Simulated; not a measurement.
# InH₃+ (doublet): the correlation ladder at scale of all distances = 1.979, def2-SVP

How much of the correlation energy of InH₃+ (doublet) does each wave-function method recover here?

Computed with an electronic-structure code, Gaussian basis. Level: def2-SVP, core rule «outside noble gas», up to 9 orbitals frozen.

Plan: UHF; CCSD(T) on natural orbitals of UHF; CCSD(T) on UHF; BCCD(T) on natural orbitals of UHF; CISD; CCSDT(Q) on UHF; CASSCF and MRCISD+Q, 3 electrons in 3 orbitals; CASSCF and NEVPT2, 3 electrons in 3 orbitals; CASSCF and MRCISD+Q, 5 electrons in 7 orbitals; CASSCF and NEVPT4(SD), 5 electrons in 7 orbitals; CASSCF and NEVPT2, 5 electrons in 7 orbitals; Full CI.

27 further runs of the same task are left out: 9 for a known fault of the program, 14 that didn't finish, 4 set aside as unsound or not needed.

## (1) What is computed

The geometry derives from a PBE0/def2-TZVP stationary point (not a proven minimum). All distances are scaled together. No spin-orbit coupling is included. Elements past krypton take def2 core potentials.

4 atoms, charge 1, spin multiplicity 2.

Atoms are counted from 1 here; the program's logs count them from 0.

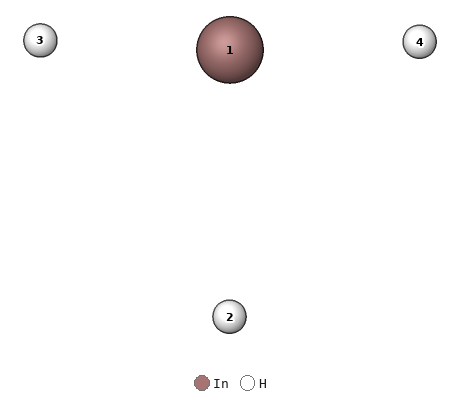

The structure; indium brown, hydrogen white; atoms are numbered from 1 in the order of the file.

In the tables R marks a restricted open-shell determinant and U an unrestricted one; 'pair' is the active space of 3 electrons in 3 orbitals; 'valence' is the active space of 5 electrons in 7 orbitals; energies count from the table's Hartree-Fock row.

## (2) UHF

Contents of in.yaml:

```yaml
crystal:
  periodic: [false, false, false]
  atoms:
    - {symbol: In, position_ang: [0.000000, -0.037185, 0.001094]}
    - {symbol: H, position_ang: [0.000000, 4.617104, -0.135433]}
    - {symbol: H, position_ang: [0.000000, -0.285550, -3.291530]}
    - {symbol: H, position_ang: [0.000000, -0.095657, 3.302308]}
basis:
  gaussian: {orbitals: def2-SVP}
total_charge: 1
magnetization: {spin_polarized: true, initial_magnetization: 1}
hamiltonian: {xc: hf}
output: {orbitals: {seedname: orbitals}}
```

The run is started by

```console
$ dft run in.yaml --threads 1 --pin off --events-out ev --progress --plain --max-ram 2393MiB
```

The log of the run:

```text
Functional definition: HF
  name "HF"
  cite "Fock, Z. Phys. 61, 126 (1930) doi:10.1007/BF01340294"
  parent pbe
  exchange = exact_x
  correlation = 0
492 factors; integrals over basis functions are off by at most 5.3e-4 eV
mean field evaluation 1: about -5173.4985 eV, gradient 6.4e0 eV
mean field evaluation 2: about -5173.5044 eV, gradient 6.4e0 eV
mean field evaluation 4: about -5177.5362 eV, gradient 1.6e1 eV
mean field evaluation 8: about -5184.1224 eV, gradient 5.3e-1 eV
mean field evaluation 16: about -5183.8828 eV, gradient 4.4e0 eV
mean field evaluation 32: about -5172.8492 eV, gradient 7.3e0 eV
mean field evaluation 64: about -5176.0864 eV, gradient 8.8e0 eV
mean field evaluation 96: about -5178.3669 eV, gradient 1.0e0 eV
mean field -5184.13421095 eV, -190.5134183202 hartree, gradient 6.1e-6 eV, S^2 1.752645; 1 other end points of the search recorded, 0 dependent functions left out
reference -5184.13421095 eV, -190.5134183202 hartree; 12, 11 occupied and 29, 30 virtual orbitals, 492 factors
Total energy: -5184.13421095 eV, -190.5134183202 hartree
```

It took 3 s on 1 thread of Intel Xeon at 2.50GHz, shared host.

From the report: ⟨S²⟩ of the determinant 1.753 (pure doublet: 0.75). The determinant is far from a pure spin state, so its energy mixes those of several spin states (harmless only where they are near-degenerate, as at dissociation).

## (3) CCSD(T) on natural orbitals of UHF

in.yaml, as its differences from that of step 2:

```diff
@@ -10,4 +10,3 @@
 total_charge: 1
-magnetization: {spin_polarized: true, initial_magnetization: 1}
-hamiltonian: {xc: hf}
-output: {orbitals: {seedname: orbitals}}
+magnetization: {spin_polarized: false, initial_magnetization: 1}
+correlation: {method: ccsd_t, electrons: outside_noble_gas}
```

Same command.

The log of the run (excerpt; [...] marks lines left out):

```text
Functional definition: HF
  name "HF"
  cite "Fock, Z. Phys. 61, 126 (1930) doi:10.1007/BF01340294"
  parent pbe
[...]
492 factors; integrals over basis functions are off by at most 5.3e-4 eV
[...]
mean field -5178.70166065 eV, -190.3137757788 hartree, gradient 1.2e-6 eV, S^2 0.750000; 4 other end points of the search recorded, 0 dependent functions left out
[...]
determinant -5178.70166065 eV, -190.3137757788 hartree, with singles and doubles -5183.47083087 eV, -190.4890395517 hartree
determinant -5177.88567645 eV, -190.2837889126 hartree, with singles and doubles -5183.46198864 eV, -190.4887146059 hartree
determinant -5177.12028161 eV, -190.2556611711 hartree, with singles and doubles -5183.58656118 eV, -190.4932925624 hartree
determinant -5176.76740159 eV, -190.2426930696 hartree, with singles and doubles -5184.02862629 eV, -190.5095381552 hartree
[...]
determinant -5177.19862321 eV, -190.2585401716 hartree, with singles and doubles -5183.61507613 eV, -190.4943404672 hartree
determinant -5177.19862321 eV, -190.2585401716 hartree, with singles and doubles -5184.99083000 eV, -190.5448984896 hartree
the reference fills the natural orbitals of an unrestricted determinant, so it is not stationary
unrestricted determinant -5184.13421095 eV, -190.5134183202 hartree, S^2 1.7526
9 core orbitals not correlated: weight in the atoms' cores, before any rotation towards them, 1.000 or more for the frozen orbitals, at most 0.000 for the correlated occupied ones
reference -5177.19862321 eV, -190.2585401716 hartree; 3, 2 occupied and 29, 30 virtual orbitals, 492 factors
second order -11.39755631 eV of doubles, -0.93754987 eV of singles
cycle   1  -7.79222055 eV  change   -1.4e-5 eV  update   1.3e-6
[...]
cycle   4  -7.79222527 eV  change    2.0e-7 eV  update   2.6e-7
perturbative correction -0.01953735 eV, -0.0007179844 hartree
WARN: these amplitudes may be one of several solutions (largest doubles amplitude 0.32, level shift 17.56 eV)
Total energy: -5185.01038583 eV, -190.5456171531 hartree
```

Run time: 18 s. Hardware: 1 thread of Intel Xeon at 2.50GHz, shared host.

From the report: correlation -7.8118 eV; T1 0.353; largest double amplitude 0.32. The report flags that the cluster equations may have other roots.

## (4) CCSD(T) on UHF

in.yaml, as its differences from that of step 3:

```diff
@@ -10,3 +10,3 @@
 total_charge: 1
-magnetization: {spin_polarized: false, initial_magnetization: 1}
+magnetization: {spin_polarized: true, initial_magnetization: 1}
 correlation: {method: ccsd_t, electrons: outside_noble_gas}
```

Same command.

The log of the run (excerpt; [...] marks lines left out):

```text
Functional definition: HF
  name "HF"
  cite "Fock, Z. Phys. 61, 126 (1930) doi:10.1007/BF01340294"
  parent pbe
[...]
492 factors; integrals over basis functions are off by at most 5.3e-4 eV
[...]
mean field -5184.13421095 eV, -190.5134183202 hartree, gradient 4.6e-6 eV, S^2 1.752645; 7 other end points of the search recorded, 0 dependent functions left out
determinant -5184.13421095 eV, -190.5134183202 hartree, with singles and doubles -5184.99757375 eV, -190.5451463177 hartree
determinant -5184.12789781 eV, -190.5131863163 hartree, with singles and doubles -5184.99310941 eV, -190.5449822561 hartree
determinant -5184.13421095 eV, -190.5134183202 hartree, with singles and doubles -5184.99906685 eV, -190.5452011881 hartree
determinant -5184.12789781 eV, -190.5131863163 hartree, with singles and doubles -5184.99444042 eV, -190.5450311699 hartree
9 core orbitals not correlated: weight in the atoms' cores, before any rotation towards them, 1.000 or more for the frozen orbitals, at most 0.000 for the correlated occupied ones
reference -5184.13421095 eV, -190.5134183202 hartree; 3, 2 occupied and 29, 30 virtual orbitals, 492 factors
second order -0.57659346 eV of doubles, -0.00000000 eV of singles
cycle   1  -0.86485623 eV  change   -3.3e-7 eV  update   1.7e-6
perturbative correction -0.00110541 eV, -0.0000406230 hartree
Total energy: -5185.00017259 eV, -190.5452418234 hartree
```

Wall time 18 s (1 thread of Intel Xeon at 2.50GHz, shared host).

From the report: ⟨S²⟩ of the determinant 1.753 (pure doublet: 0.75); correlation -0.8660 eV; T1 0.006; largest double amplitude 0.08. The determinant is far from a pure spin state, so its energy mixes those of several spin states (harmless only where they are near-degenerate, as at dissociation).

## (5) BCCD(T) on natural orbitals of UHF

in.yaml, as its differences from that of step 4:

```diff
@@ -10,3 +10,3 @@
 total_charge: 1
-magnetization: {spin_polarized: true, initial_magnetization: 1}
-correlation: {method: ccsd_t, electrons: outside_noble_gas}
+magnetization: {spin_polarized: false, initial_magnetization: 1}
+correlation: {method: bccd_t, electrons: outside_noble_gas}
```

Launched as before.

The log of the run (excerpt; [...] marks lines left out):

```text
Functional definition: HF
  name "HF"
  cite "Fock, Z. Phys. 61, 126 (1930) doi:10.1007/BF01340294"
  parent pbe
[...]
492 factors; integrals over basis functions are off by at most 5.3e-4 eV
[...]
mean field -5178.70166065 eV, -190.3137757788 hartree, gradient 1.2e-6 eV, S^2 0.750000; 4 other end points of the search recorded, 0 dependent functions left out
[...]
determinant -5178.70166065 eV, -190.3137757788 hartree, with singles and doubles -5183.47083087 eV, -190.4890395517 hartree
determinant -5177.88567645 eV, -190.2837889126 hartree, with singles and doubles -5183.46198864 eV, -190.4887146059 hartree
determinant -5177.12028161 eV, -190.2556611711 hartree, with singles and doubles -5183.58656118 eV, -190.4932925624 hartree
determinant -5176.76740159 eV, -190.2426930696 hartree, with singles and doubles -5184.02862629 eV, -190.5095381552 hartree
[...]
determinant -5177.19862321 eV, -190.2585401716 hartree, with singles and doubles -5183.61507613 eV, -190.4943404672 hartree
determinant -5177.19862321 eV, -190.2585401716 hartree, with singles and doubles -5184.99083000 eV, -190.5448984896 hartree
the reference fills the natural orbitals of an unrestricted determinant, so it is not stationary
unrestricted determinant -5184.13421095 eV, -190.5134183202 hartree, S^2 1.7526
9 core orbitals not correlated: weight in the atoms' cores, before any rotation towards them, 1.000 or more for the frozen orbitals, at most 0.000 for the correlated occupied ones
reference -5177.19862321 eV, -190.2585401716 hartree; 3, 2 occupied and 29, 30 virtual orbitals, 492 factors
second order -11.39755631 eV of doubles, -0.93754987 eV of singles
cycle   1  -7.83842926 eV  change   -4.6e-2 eV  update   1.4e-2
[...]
cycle  41  -7.80041984 eV  change    6.3e-8 eV  update   8.2e-8
perturbative correction -0.00114996 eV, -0.0000422601 hartree
WARN: these amplitudes may be one of several solutions (largest doubles amplitude 0.08, level shift 17.56 eV)
Total energy: -5185.00019300 eV, -190.5452425734 hartree
```

It took 23 s on 1 thread of Intel Xeon at 2.50GHz, shared host.

From the report: correlation -7.8016 eV; largest double amplitude 0.08. The report flags that the cluster equations may have other roots.

## (6) CISD

in.yaml, as its differences from that of step 5:

```diff
@@ -11,2 +11,2 @@
 magnetization: {spin_polarized: false, initial_magnetization: 1}
-correlation: {method: bccd_t, electrons: outside_noble_gas}
+correlation: {active_space: {ras: {orbitals: [2, 1, 29], electrons: 5, max_holes: 2, max_particles: 2}, fixed_orbitals: true}}
```

Launched as before.

The log of the run:

```text
Functional definition: HF
  name "HF"
  cite "Fock, Z. Phys. 61, 126 (1930) doi:10.1007/BF01340294"
  parent pbe
  exchange = exact_x
  correlation = 0
492 factors; integrals over basis functions are off by at most 5.3e-4 eV
mean field evaluation 1: about -5173.3298 eV, gradient 6.9e0 eV
mean field evaluation 2: about -5173.3358 eV, gradient 6.9e0 eV
mean field evaluation 4: about -5168.6742 eV, gradient 1.8e1 eV
mean field evaluation 8: about -5178.7025 eV, gradient 6.6e-2 eV
mean field evaluation 16: about -5172.4373 eV, gradient 7.1e0 eV
mean field evaluation 32: about -5177.1203 eV, gradient 8.4e-4 eV
mean field -5178.70166065 eV, -190.3137757788 hartree, gradient 1.2e-6 eV, S^2 0.750000; 2 other end points of the search recorded, 0 dependent functions left out
reference -5178.70166065 eV, -190.3137757788 hartree; 12, 11 occupied and 29, 30 virtual orbitals, 492 factors
state -5184.45439434 eV, -190.5251848427 hartree
Total energy: -5184.45439434 eV, -190.5251848427 hartree
```

It took 3.3 s on 1 thread of Intel Xeon at 2.50GHz, shared host.

From the report: 5,694 determinants.

## (7) CCSDT(Q) on UHF

in.yaml, as its differences from that of step 6:

```diff
@@ -10,3 +10,3 @@
 total_charge: 1
-magnetization: {spin_polarized: false, initial_magnetization: 1}
-correlation: {active_space: {ras: {orbitals: [2, 1, 29], electrons: 5, max_holes: 2, max_particles: 2}, fixed_orbitals: true}}
+magnetization: {spin_polarized: true, initial_magnetization: 1}
+correlation: {method: ccsdt_q, electrons: outside_noble_gas}
```

Launched as before.

The log of the run (excerpt; [...] marks lines left out):

```text
Functional definition: HF
  name "HF"
  cite "Fock, Z. Phys. 61, 126 (1930) doi:10.1007/BF01340294"
  parent pbe
[...]
813 factors; integrals over basis functions are off by at most 2.3e-7 eV
[...]
mean field -5184.13421932 eV, -190.5134186275 hartree, gradient 5.0e-6 eV, S^2 1.752645; 7 other end points of the search recorded, 0 dependent functions left out
determinant -5184.13421932 eV, -190.5134186275 hartree, with singles and doubles -5184.99758195 eV, -190.5451466190 hartree
determinant -5184.12790640 eV, -190.5131866321 hartree, with singles and doubles -5184.99311779 eV, -190.5449825643 hartree
determinant -5184.13421932 eV, -190.5134186275 hartree, with singles and doubles -5184.99907518 eV, -190.5452014941 hartree
determinant -5184.12790640 eV, -190.5131866321 hartree, with singles and doubles -5184.99444862 eV, -190.5450314712 hartree
9 core orbitals not correlated: weight in the atoms' cores, before any rotation towards them, 1.000 or more for the frozen orbitals, at most 0.000 for the correlated occupied ones
reference -5184.13421932 eV, -190.5134186275 hartree; 3, 2 occupied and 29, 30 virtual orbitals, 813 factors
second order -0.57659526 eV of doubles, -0.00000000 eV of singles
cycle   1  -0.75652953 eV  change   -1.8e-1 eV  update   4.9e-2
[...]
cycle  30  -0.86886642 eV  change    5.9e-8 eV  update   2.0e-7
perturbative correction -0.00053831 eV, -0.0000197826 hartree
Total energy: -5185.00362404 eV, -190.5453686619 hartree
```

Wall time 36 s (1 thread of Intel Xeon at 2.50GHz, shared host).

From the report: ⟨S²⟩ of the determinant 1.753 (pure doublet: 0.75); correlation -0.8694 eV; T1 0.010; largest double amplitude 0.35. The determinant is far from a pure spin state, so its energy mixes those of several spin states (harmless only where they are near-degenerate, as at dissociation).

## (8) CASSCF and MRCISD+Q, 3 electrons in 3 orbitals

in.yaml, as its differences from that of step 7:

```diff
@@ -10,3 +10,3 @@
 total_charge: 1
-magnetization: {spin_polarized: true, initial_magnetization: 1}
-correlation: {method: ccsdt_q, electrons: outside_noble_gas}
+magnetization: {spin_polarized: false, initial_magnetization: 1}
+correlation: {method: fic_mrcisd_q, electrons: outside_noble_gas, active_space: {window: {electrons: 3, orbitals: 3}}}
```

The command is unchanged.

The log of the run (excerpt; [...] marks lines left out):

```text
Functional definition: HF
  name "HF"
  cite "Fock, Z. Phys. 61, 126 (1930) doi:10.1007/BF01340294"
  parent pbe
[...]
492 factors; integrals over basis functions are off by at most 5.3e-4 eV
[...]
mean field -5178.70166065 eV, -190.3137757788 hartree, gradient 1.2e-6 eV, S^2 0.750000; 2 other end points of the search recorded, 0 dependent functions left out
reference -5178.70166065 eV, -190.3137757788 hartree; 12, 11 occupied and 29, 30 virtual orbitals, 492 factors
state -5184.13210133 eV, -190.5133407929 hartree
contracted CI cycle   1: correlation 0.00000000 eV, 0.0000000000 hartree, residual 4.38e0 eV
contracted CI cycle   2: correlation -0.83119108 eV, -0.0305457086 hartree, residual 1.14e0 eV
contracted CI cycle   3: correlation -0.86847145 eV, -0.0319157373 hartree, residual 3.48e-1 eV
contracted CI cycle   4: correlation -0.87036779 eV, -0.0319854265 hartree, residual 8.40e-2 eV
contracted CI cycle   5: correlation -0.87054627 eV, -0.0319919852 hartree, residual 4.81e-2 eV
contracted CI cycle   6: correlation -0.87057723 eV, -0.0319931232 hartree, residual 1.83e-2 eV
contracted CI cycle   7: correlation -0.87058118 eV, -0.0319932682 hartree, residual 4.66e-3 eV
contracted CI cycle   8: correlation -0.87058168 eV, -0.0319932866 hartree, residual 2.19e-3 eV
contracted CI cycle   9: correlation -0.87058172 eV, -0.0319932879 hartree, residual 4.70e-4 eV
state -5184.13210133 eV, -190.5133407929 hartree; corrected -5185.04475643 eV, -190.5468802494 hartree
Total energy: -5185.04475643 eV, -190.5468802494 hartree
```

Run time: 4.3 s. Hardware: 1 thread of Intel Xeon at 2.50GHz, shared host.

From the report: 9 determinants; active occupations 1.05, 1.00, 0.95.

## (9) CASSCF and NEVPT2, 3 electrons in 3 orbitals

in.yaml, as its differences from that of step 8:

```diff
@@ -11,2 +11,2 @@
 magnetization: {spin_polarized: false, initial_magnetization: 1}
-correlation: {method: fic_mrcisd_q, electrons: outside_noble_gas, active_space: {window: {electrons: 3, orbitals: 3}}}
+correlation: {method: sc_nevpt2, electrons: outside_noble_gas, active_space: {window: {electrons: 3, orbitals: 3}}}
```

The command is unchanged.

The log of the run:

```text
Functional definition: HF
  name "HF"
  cite "Fock, Z. Phys. 61, 126 (1930) doi:10.1007/BF01340294"
  parent pbe
  exchange = exact_x
  correlation = 0
492 factors; integrals over basis functions are off by at most 5.3e-4 eV
mean field evaluation 1: about -5173.3298 eV, gradient 6.9e0 eV
mean field evaluation 2: about -5173.3358 eV, gradient 6.9e0 eV
mean field evaluation 4: about -5168.6742 eV, gradient 1.8e1 eV
mean field evaluation 8: about -5178.7025 eV, gradient 6.6e-2 eV
mean field evaluation 16: about -5172.4373 eV, gradient 7.1e0 eV
mean field evaluation 32: about -5177.1203 eV, gradient 8.4e-4 eV
mean field -5178.70166065 eV, -190.3137757788 hartree, gradient 1.2e-6 eV, S^2 0.750000; 2 other end points of the search recorded, 0 dependent functions left out
reference -5178.70166065 eV, -190.3137757788 hartree; 12, 11 occupied and 29, 30 virtual orbitals, 492 factors
state -5184.13210133 eV, -190.5133407929 hartree
state -5184.13210133 eV, -190.5133407929 hartree; corrected -5184.70814573 eV, -190.5345100341 hartree
Total energy: -5184.70814573 eV, -190.5345100341 hartree
```

It took 4 s on 1 thread of Intel Xeon at 2.50GHz, shared host.

From the report: 9 determinants; active occupations 1.05, 1.00, 0.95.

## (10) CASSCF and MRCISD+Q, 5 electrons in 7 orbitals

in.yaml, as its differences from that of step 9:

```diff
@@ -11,2 +11,2 @@
 magnetization: {spin_polarized: false, initial_magnetization: 1}
-correlation: {method: sc_nevpt2, electrons: outside_noble_gas, active_space: {window: {electrons: 3, orbitals: 3}}}
+correlation: {method: fic_mrcisd_q, electrons: outside_noble_gas, active_space: {window: {electrons: 5, orbitals: 7}, shells: [{species: H, l: s, shell: 1}, {species: In, l: s, shell: 5}, {species: In, l: p, shell: 5}]}}
```

The command is unchanged.

The log of the run (excerpt; [...] marks lines left out):

```text
Functional definition: HF
  name "HF"
  cite "Fock, Z. Phys. 61, 126 (1930) doi:10.1007/BF01340294"
  parent pbe
[...]
813 factors; integrals over basis functions are off by at most 2.3e-7 eV
[...]
mean field -5178.70167127 eV, -190.3137761692 hartree, gradient 1.1e-6 eV, S^2 0.750000; 2 other end points of the search recorded, 0 dependent functions left out
reference -5178.70167127 eV, -190.3137761692 hartree; 12, 11 occupied and 29, 30 virtual orbitals, 813 factors
state -5184.94786389 eV, -190.5433195142 hartree
contracted CI cycle   1: correlation 0.00000000 eV, 0.0000000000 hartree, residual 1.45e0 eV
contracted CI cycle   2: correlation -0.05232634 eV, -0.0019229576 hartree, residual 3.50e-1 eV
contracted CI cycle   3: correlation -0.05453297 eV, -0.0020040495 hartree, residual 5.10e-2 eV
contracted CI cycle   4: correlation -0.05459984 eV, -0.0020065070 hartree, residual 1.25e-2 eV
contracted CI cycle   5: correlation -0.05460291 eV, -0.0020066198 hartree, residual 2.54e-3 eV
contracted CI cycle   6: correlation -0.05460303 eV, -0.0020066242 hartree, residual 5.59e-4 eV
state -5184.94786389 eV, -190.5433195142 hartree; corrected -5185.00255891 eV, -190.5453295189 hartree
Total energy: -5185.00255891 eV, -190.5453295189 hartree
Checks for a lower state left out: starts, orbital_swaps
```

Wall time 8 s (1 thread of Intel Xeon at 2.50GHz, shared host).

From the report: 390 determinants; active occupations 1.91, 1.04, 1.00, 0.96, 0.03, 0.03, 0.03.

## (11) CASSCF and NEVPT4(SD), 5 electrons in 7 orbitals

Contents of in.yaml:

```yaml
crystal:
  periodic: [false, false, false]
  atoms:
    - {symbol: In, position_ang: [0.000000, -0.037185, 0.001094]}
    - {symbol: H, position_ang: [0.000000, 4.617104, -0.135433]}
    - {symbol: H, position_ang: [0.000000, -0.285550, -3.291530]}
    - {symbol: H, position_ang: [0.000000, -0.095657, 3.302308]}
basis:
  gaussian: {orbitals: def2-SVP}
total_charge: 1
magnetization: {spin_polarized: false, initial_magnetization: 1}
correlation: {method: fic_nevpt4_sd, electrons: outside_noble_gas, active_space: {window: {electrons: 5, orbitals: 7}, shells: [{species: H, l: s, shell: 1}, {species: In, l: s, shell: 5}, {species: In, l: p, shell: 5}]}}
```

Same command.

The log of the run:

```text
Functional definition: HF
  name "HF"
  cite "Fock, Z. Phys. 61, 126 (1930) doi:10.1007/BF01340294"
  parent pbe
  exchange = exact_x
  correlation = 0
813 factors; integrals over basis functions are off by at most 2.3e-7 eV
mean field evaluation 1: about -5173.3298 eV, gradient 6.9e0 eV
mean field evaluation 2: about -5173.3359 eV, gradient 6.9e0 eV
mean field evaluation 4: about -5168.6744 eV, gradient 1.8e1 eV
mean field evaluation 8: about -5178.7025 eV, gradient 6.6e-2 eV
mean field evaluation 16: about -5172.4376 eV, gradient 7.1e0 eV
mean field evaluation 32: about -5177.1203 eV, gradient 8.5e-4 eV
mean field -5178.70167127 eV, -190.3137761692 hartree, gradient 1.1e-6 eV, S^2 0.750000; 2 other end points of the search recorded, 0 dependent functions left out
reference -5178.70167127 eV, -190.3137761692 hartree; 12, 11 occupied and 29, 30 virtual orbitals, 813 factors
state -5184.94786389 eV, -190.5433195142 hartree
state -5184.94786389 eV, -190.5433195142 hartree; corrected -5185.00010750 eV, -190.5452394312 hartree
Total energy: -5185.00010750 eV, -190.5452394312 hartree
Checks for a lower state left out: starts, orbital_swaps
```

It took 8 s on 1 thread of Intel Xeon at 2.50GHz, shared host.

From the report: 390 determinants; active occupations 1.91, 1.04, 1.00, 0.96, 0.03, 0.03, 0.03.

[end of part 1 of 2]
